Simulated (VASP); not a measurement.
# Run report: CaIn, charges calculation (part 1 of 2)

System: CaIn (Pm-3m, 2 atoms in the cell).
Method: Kohn-Sham DFT of a periodic cell, PBE with D4, spin-orbit coupling, VASP PAW PBE potentials, recommended, no spin polarisation (VASP 6.6.1).

The structure derives from a Materials Project entry.

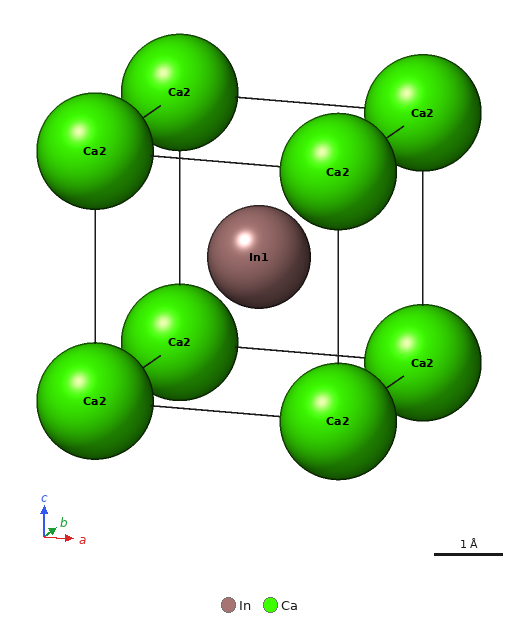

The structure (spheres-only view of the cell of the calculation, seen slightly off an axis; atoms are numbered from 1 in the order of the input).

## INCAR
```
PREC     = Accurate       # precision mode
ENCUT    = 450            # plane-wave cutoff, eV
EDIFF    = 1E-6           # SCF threshold, eV
ISMEAR   = -5             # smearing method
SIGMA    = 0.05           # smearing width, eV
LREAL    = F              # projectors in reciprocal space
LASPH    = T              # aspherical terms in the spheres
NELM     = 100            # most SCF steps
ALGO     = All            # electronic algorithm
ISIF     = 2              # what is computed and relaxed
LWAVE    = F              # write WAVECAR
LCHARG   = T              # write CHGCAR
MAGMOM   = 0 0 0 0 0 0    # initial moments
LORBIT   = 11             # projections on sites
LSORBIT  = T              # spin-orbit coupling
GGA_COMPAT= F            
GGA      = PE             # functional
IVDW     = 13             # dispersion correction
LVHAR    = T
```

## KPOINTS
```
regular mesh
0
Gamma
  5 5 5
```

## POSCAR
```
CaIn
1.0
    3.8433653200      0.0000000000      0.0000000000
    0.0000000000      3.8433653200      0.0000000000
    0.0000000000      0.0000000000      3.8433653200
In Ca
1 1
Cartesian
    1.9216826600      1.9216826600      1.9216826600
    0.0000000000      0.0000000000      0.0000000000
```

Machine: 1 thread of Intel Xeon @ 2.90GHz (Ice Lake), 360 GiB of memory available, shared host.

Run as:
```bash
cat potpaw_PBE.64/In_d/POTCAR potpaw_PBE.64/Ca_sv/POTCAR > POTCAR
mpirun -np 1 vasp_ncl > vasp.out
```

## OSZICAR
```
N       E                     dE             d eps       ncg     rms           ort
DAV:   1     0.225889113104E+03    0.22589E+03   -0.10673E+04   300   0.173E+03
DAV:   2     0.119905705287E+02   -0.21390E+03   -0.20934E+03   300   0.446E+02
DAV:   3    -0.402226732659E+01   -0.16013E+02   -0.15648E+02   300   0.143E+02
DAV:   4    -0.544701748405E+01   -0.14248E+01   -0.14093E+01   300   0.307E+01
DAV:   5    -0.550460856425E+01   -0.57591E-01   -0.57547E-01   300   0.549E+00
SDA:   6    -0.532665160168E+01    0.17796E+00   -0.57547E-01   300   0.783E+00   0.000E+00
CGA:   7    -0.539994762705E+01   -0.73296E-01   -0.74310E-01   300   0.476E-01  -0.492E-02
CGA:   8    -0.541502149756E+01   -0.15074E-01   -0.15087E-01   300   0.145E-01  -0.114E-02
CGA:   9    -0.541824950224E+01   -0.32280E-02   -0.32502E-02   300   0.497E-02  -0.780E-03
CGA:  10    -0.541975404893E+01   -0.15045E-02   -0.15262E-02   300   0.212E-02  -0.137E-03
CGA:  11    -0.542012446180E+01   -0.37041E-03   -0.37802E-03   300   0.656E-03   0.230E-03
SDA:  12    -0.542027992622E+01   -0.15546E-03   -0.15545E-03   300   0.277E-03   0.258E-03
SDA:  13    -0.542033611646E+01   -0.56190E-04   -0.57023E-04   300   0.124E-03   0.111E-03
SDA:  14    -0.542035356110E+01   -0.17445E-04   -0.21206E-04   300   0.819E-04   0.890E-04
SDA:  15    -0.542036780038E+01   -0.14239E-04   -0.15550E-04   300   0.600E-04   0.692E-04
SDA:  16    -0.542037596245E+01   -0.81621E-05   -0.10166E-04   300   0.467E-04   0.536E-04
SDA:  17    -0.542038288907E+01   -0.69266E-05   -0.81457E-05   300   0.370E-04   0.425E-04
SDA:  18    -0.542038795209E+01   -0.50630E-05   -0.61855E-05   300   0.298E-04   0.341E-04
SDA:  19    -0.542039231518E+01   -0.43631E-05   -0.50875E-05   300   0.241E-04   0.276E-04
SDA:  20    -0.542039574354E+01   -0.34284E-05   -0.40366E-05   300   0.198E-04   0.225E-04
SDA:  21    -0.542039884638E+01   -0.31028E-05   -0.34317E-05   300   0.162E-04   0.184E-04
SDA:  22    -0.542040129847E+01   -0.24521E-05   -0.27515E-05   300   0.134E-04   0.151E-04
SDA:  23    -0.542040377949E+01   -0.24810E-05   -0.24967E-05   300   0.111E-04   0.124E-04
SDA:  24    -0.542040542602E+01   -0.16465E-05   -0.18547E-05   300   0.948E-05   0.101E-04
SDA:  25    -0.542040778672E+01   -0.23607E-05   -0.20876E-05   300   0.878E-05   0.790E-05
SDA:  26    -0.542040863743E+01   -0.85072E-06   -0.11922E-05   300   0.716E-05   0.641E-05
SDA:  27    -0.542041140445E+01   -0.27670E-05   -0.21787E-05   300   0.885E-05   0.488E-05
SDA:  28    -0.542041201754E+01   -0.61309E-06   -0.10103E-05   300   0.529E-05   0.487E-05
SDA:  29    -0.542041697386E+01   -0.49563E-05   -0.31699E-05   300   0.554E-05   0.433E-05
SDA:  30    -0.542041748187E+01   -0.50801E-06   -0.87115E-06   300   0.217E-05   0.507E-05
SDA:  31    -0.542767585315E+01   -0.72584E-02   -0.72767E-02   300  -0.760E-01   0.138E-03
SDA:  32    -0.564952230285E+01   -0.22185E+00   -0.46560E-02   300  -0.560E+00  -0.349E+00
 trl  33    -0.564371294642E+01    0.58094E-02    0.13525E-02   300  -0.560E+00  -0.543E+00
SDA:  34    -0.564782523642E+01    0.16971E-02    0.13525E-02   300  -0.420E+00  -0.555E+00
 trl  35    -0.564247921589E+01    0.53460E-02    0.22939E-02   300  -0.420E+00  -0.407E+00
SDA:  36    -0.564626092698E+01    0.15643E-02    0.22939E-02   300  -0.307E+00  -0.416E+00
 trl  37    -0.557400717523E+01    0.72254E-01    0.71698E-01   300  -0.307E+00  -0.171E+00
SDA:  38    -0.562807217104E+01    0.18189E-01    0.71698E-01   300  -0.189E+00  -0.272E+00
 trl  39     0.551838263956E+01    0.11146E+02    0.79829E+01   300  -0.189E+00   0.197E+02
SDA:  40     0.137233106078E+00    0.57653E+01    0.79829E+01   300   0.300E+01   0.438E+01
SDA:  41    -0.433689623943E+01   -0.44741E+01   -0.22033E+01   300   0.598E+01  -0.182E+01
CGA:  42    -0.540610040349E+01   -0.10692E+01   -0.10703E+01   300   0.239E-01  -0.767E-02
CGA:  43    -0.541427916734E+01   -0.81788E-02   -0.86766E-02   300   0.624E-02  -0.174E-02
CGA:  44    -0.541656167312E+01   -0.22825E-02   -0.25889E-02   300   0.908E-03   0.298E-03
SDA:  45    -0.541954077596E+01   -0.29791E-02   -0.34998E-02   300  -0.685E-03   0.111E-02
SDA:  46    -0.542447987732E+01   -0.49391E-02   -0.13959E-01   300  -0.269E-01   0.416E-02
 trl  47     0.371544353127E+01    0.91399E+01    0.99206E+01   300  -0.269E-01  -0.726E-01
SDA:  48     0.830247887305E+00    0.62547E+01    0.99206E+01   300   0.297E+02  -0.140E+00
CGA:  49    -0.462501630411E+01   -0.54553E+01   -0.71089E+01   300   0.518E+00  -0.142E+01
CGA:  50    -0.484761525706E+01   -0.22260E+00   -0.22141E+00   300   0.266E+00   0.150E-01
CGA:  51    -0.541586512398E+01   -0.56825E+00   -0.60196E+00   300   0.575E-02  -0.260E-02
CGA:  52    -0.541735963279E+01   -0.14945E-02   -0.15416E-02   300   0.527E-03   0.467E-03
SDA:  53    -0.542136944941E+01   -0.40098E-02   -0.57098E-02   300   0.122E-02  -0.690E-03
SDA:  54    -0.542221834397E+01   -0.84889E-03   -0.99060E-03   300   0.342E-03  -0.364E-03
SDA:  55    -0.542238247787E+01   -0.16413E-03   -0.30838E-03   300   0.111E-03   0.187E-03
SDA:  56    -0.542242966812E+01   -0.47190E-04   -0.75823E-04   300  -0.129E-03  -0.127E-03
SDA:  57    -0.542243169968E+01   -0.20316E-05   -0.20316E-05   300  -0.327E-03  -0.331E-03
 trl  58    -0.542243169078E+01    0.89040E-08   -0.20977E-06   300  -0.327E-03  -0.325E-03
SDA:  59    -0.542243169760E+01    0.20859E-08   -0.20977E-06   300  -0.322E-03  -0.327E-03
   1 F= -.58487961E+01 E0= -.58487961E+01  d E =0.000000E+00  mag=     0.0000     0.0000    -0.0000
```

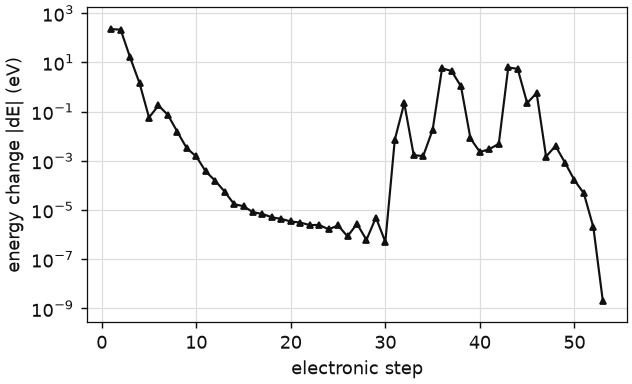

Convergence of the self-consistent field: energy change |dE| against the electronic step. It takes 53 electronic steps. The density is held fixed in the first few steps, and dE rises again when its update begins.

## Parts of OUTCAR
```
PREC = Accurate
   ENCUT = 450
   EDIFF = 1E-6
   ISMEAR = -5
   LREAL = F
   LASPH = T
   NELM = 100
   ISIF = 2
   LORBIT = 11
   LSORBIT = T
   GGA = PE
   IVDW = 13

 ion  position               nearest neighbor table
   1  0.500  0.500  0.500-   2 3.33   2 3.33   2 3.33   2 3.33   2 3.33   2 3.33   2 3.33   2 3.33

   2  0.000  0.000  0.000-   1 3.33   1 3.33   1 3.33   1 3.33   1 3.33   1 3.33   1 3.33   1 3.33

  LATTYP: Found a simple cubic cell.
 ALAT       =     3.8433653200

  Lattice vectors:

 A1 = (   3.8433653200,   0.0000000000,   0.0000000000)
 A2 = (   0.0000000000,   3.8433653200,   0.0000000000)
 A3 = (   0.0000000000,   0.0000000000,   3.8433653200)

Analysis of symmetry for initial positions (statically):
=====================================================================
 Subroutine PRICEL returns:
 Original cell was already a primitive cell.

 Routine SETGRP: Setting up the symmetry group for a
 simple cubic supercell.

 Subroutine GETGRP returns: Found 48 space group operations
 (whereof 48 operations were pure point group operations)
 out of a pool of 48 trial point group operations.

The static configuration has the point symmetry O_h .

Analysis of symmetry for dynamics (positions and initial velocities):
=====================================================================
 Subroutine PRICEL returns:
 Original cell was already a primitive cell.

 Routine SETGRP: Setting up the symmetry group for a
 simple cubic supercell.

 Subroutine GETGRP returns: Found 48 space group operations
 (whereof 48 operations were pure point group operations)
 out of a pool of 48 trial point group operations.

The dynamic configuration has the point symmetry O_h .

Analysis of structural, dynamic, and magnetic symmetry:
=====================================================================
 Subroutine PRICEL returns:
 Original cell was already a primitive cell.

 Routine SETGRP: Setting up the symmetry group for a
 simple cubic supercell.

 Subroutine GETGRP returns: Found 48 space group operations
 (whereof 48 operations were pure point group operations)
 out of a pool of 48 trial point group operations.

The overall configuration has the point symmetry O_h .

 Subroutine INISYM returns: Found 48 space group operations
 (whereof 48 operations are pure point group operations),
 and found     1 'primitive' translations

----------------------------------------------------------------------------------------

                                     Primitive cell

  volume of cell :      56.7721

  direct lattice vectors                    reciprocal lattice vectors
     3.843365320  0.000000000  0.000000000     0.260188641  0.000000000  0.000000000
     0.000000000  3.843365320  0.000000000     0.000000000  0.260188641  0.000000000
     0.000000000  0.000000000  3.843365320     0.000000000  0.000000000  0.260188641

  length of vectors
     3.843365320  3.843365320  3.843365320     0.260188641  0.260188641  0.260188641

  position of ions in fractional coordinates (direct lattice)
     0.500000000  0.500000000  0.500000000
     0.000000000  0.000000000  0.000000000

  ion indices of the primitive-cell ions
   primitive index   ion index
                 1           1
                 2           2

----------------------------------------------------------------------------------------

 KPOINTS: regular mesh

Automatic generation of k-mesh.
 Grid dimensions read from file:
 generate k-points for:    5    5    5

 Generating k-lattice:

  Cartesian coordinates                     Fractional coordinates (reciprocal lattice)
     0.052037728  0.000000000  0.000000000     0.200000000  0.000000000  0.000000000
     0.000000000  0.052037728  0.000000000     0.000000000  0.200000000  0.000000000
     0.000000000  0.000000000  0.052037728     0.000000000  0.000000000  0.200000000

  Length of vectors
     0.052037728  0.052037728  0.052037728

  Shift w.r.t. Gamma in fractional coordinates (k-lattice)
     0.000000000  0.000000000  0.000000000

 TETIRR: Found     57 inequivalent tetrahedra from      750

 Subroutine IBZKPT returns following result:
 ===========================================

 Found     10 irreducible k-points:

 Following reciprocal coordinates:
            Coordinates               Weight
  0.000000  0.000000  0.000000      1.000000
  0.200000  0.000000  0.000000      6.000000
  0.400000  0.000000  0.000000      6.000000
  0.200000  0.200000  0.000000     12.000000
  0.400000  0.200000  0.000000     24.000000
  0.400000  0.400000  0.000000     12.000000
  0.200000  0.200000  0.200000      8.000000
  0.400000  0.200000  0.200000     24.000000
  0.400000  0.400000  0.200000     24.000000
  0.400000  0.400000  0.400000      8.000000
   k-points           NKPTS =     10   k-points in BZ     NKDIM =     10   number of bands    NBANDS=     30
   number of dos      NEDOS =    301   number of ions     NIONS =      2
   total plane-waves  NPLWV =  21952
   dimension x,y,z NGX =    28 NGY =   28 NGZ =   28
   dimension x,y,z NGXF=    56 NGYF=   56 NGZF=   56
   ions per type =               1   1
   NGX,Y,Z   is equivalent  to a cutoff of  12.11, 12.11, 12.11 a.u.
   NGXF,Y,Z  is equivalent  to a cutoff of  24.22, 24.22, 24.22 a.u.
 SYSTEM =  unknown system
   PREC   = accura    normal or accurate (medium, high low for compatibility)
   ISTART =      0    job   : 0-new  1-cont  2-samecut
   ICHARG =      2    charge: 1-file 2-atom 10-const
   ISPIN  =      1    spin polarized calculation?
   LNONCOLLINEAR =      T non collinear calculations
   LSORBIT =      T    spin-orbit coupling
   LASPH  =      T    aspherical Exc in radial PAW
   ENCUT  =  450.0 eV  33.07 Ry    5.75 a.u.   6.65  6.65  6.65*2*pi/ulx,y,z
   NELM   =    100;   NELMIN=  2; NELMDL= -5     # of ELM steps
   EDIFF  = 0.1E-05   stopping-criterion for ELM
   LREAL  =      F    real-space projection
   EDIFFG = 0.1E-04   stopping-criterion for IOM
   NSW    =      0    number of steps for IOM
   IBRION =     -1    ionic relax: 0-MD 1-quasi-New 2-CG
   NFREE  =      0    steps in history (QN), initial steepest desc. (CG)
   ISIF   =      2    stress and relaxation
   ISYM   =      2    0-nonsym 1-usesym 2-fastsym
   POTIM  = 0.5000    time-step for ionic-motion
   TEBEG  =    0.0;   TEEND  =   0.0 temperature during run
   PSTRESS=    0.0 pullay stress
   NELECT =      23.0000    total number of electrons
   NUPDOWN=      -1.0000    fix difference up-down
   EMIN   =  10.00;   EMAX   =-10.00  energy-range for DOS
   EFERMI =   0.00;   METHOD = LEGACY
   ISMEAR =    -5;   SIGMA  =   0.05  broadening in eV -4-tet -1-fermi 0-gaus
   EFERMI_NEDOS =   21; number of points for ismear=-14 and -15
   IALGO  =     58    algorithm
   IMIX   =      4    mixing-type and parameters
     AMIX     =   0.40;   BMIX     =  1.00
     AMIX_MAG =   1.60;   BMIX_MAG =  1.00
  volume/ion in A,a.u.               =      28.39       191.56
  Fermi-wavevector in a.u.,A,eV,Ry     =   1.211358  2.289134 19.965022  1.467388
  Thomas-Fermi vector in A             =   2.346876
   LORBIT       =     11    0 simple, 1 ext, 2 COOP (PROOUT), +10 PAW based schemes
   GGA     = PE    functional components
   LHFCALC =     F    Hartree Fock is set to
   AEXX    =    0.0000 exact exchange contribution
   IVDW    =    13    specifies the selected vdW correction
   VDW_S6         =  1.00000000  s6, scaling of the dipole-dipole dispersion
   VDW_S8         =  0.95948085  s8, scaling of the dipole-quadrupole dispersion
   VDW_A1         =  0.38574991  a1, scaling of the critical radii
   VDW_A2         =  4.80688534  a2, offset of the critical radii
   VDW_S9         =  1.00000000  s9, scaling of the three-body dispersion
```

Time and hardware: the VASP run behind this (2 atoms in its input) took 6.4 min on one MPI rank of Intel Xeon Platinum 8375C (Ice Lake). The machine was shared, so the time is rough.
